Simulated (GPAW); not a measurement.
# How SnS₂ absorbs light

Berndtite-2T (SnS₂), trigonal, space group P3̄m1 (No. 164), a = 3.639 Å and c = 5.868 Å. The response was computed with LDA in GPAW, in the random-phase approximation with local fields, on a mesh of 18 × 18 × 12 k-points, with Lorentzian lines of 0.20 eV full width, widened afterwards by a Gaussian of 0.33 eV to dampen the ripples of the k-mesh. The curve follows from the dielectric function for the field along the optic axis.

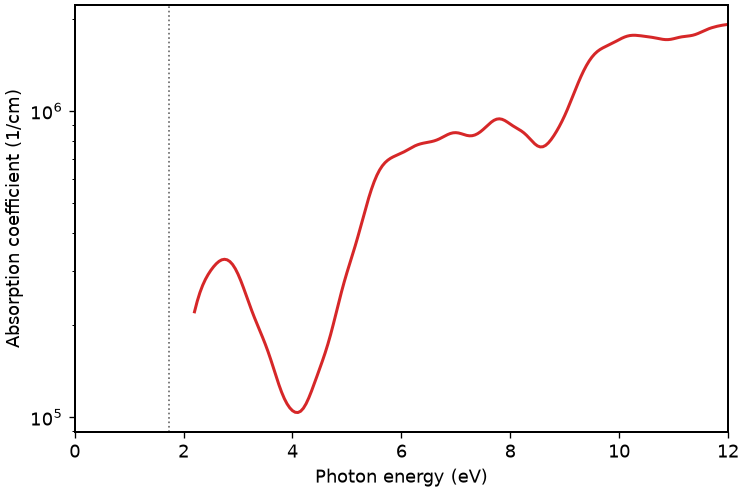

The dotted line marks the smallest vertical gap on the mesh, 1.73 eV. The absorption curve is drawn from 2.2 eV on, since nearer the gap the width of the lines shapes it. At 3.0 eV the coefficient is 290000 per cm, so the intensity falls to 1/e within 34.1 nm.

Small bumps, above all near the onset, can be left over from the k-mesh. Excitons are missing, so measured absorption is stronger near its onset. The smallest gap of all, 1.21 eV on the mesh, is indirect; the weak absorption that sets in there needs phonons and is missing here. LDA as a rule gives too small gaps, so direct absorption probably starts at a higher energy in the real crystal. Spin–orbit coupling, sizeable for Sn, isn't included.

Wall times in the study that this comes from, which may hold more runs than are used here (GPAW, LDA, SnS2, 3 atoms, cutoff 450 eV), all on 1 thread of Arm Neoverse V1, shared host:

| run | k-mesh | local-field cutoff | wall time |
| --- | --- | --- | --- |
| SCF | 9×9×4 | – | 20 s |
| states at fixed density | 18×18×12 | – | 12 min |
| dielectric function | 18×18×12 | 60 eV | 1.9 min |

Each time is that of one step. Some steps read the files of earlier runs, which need not all be listed here.
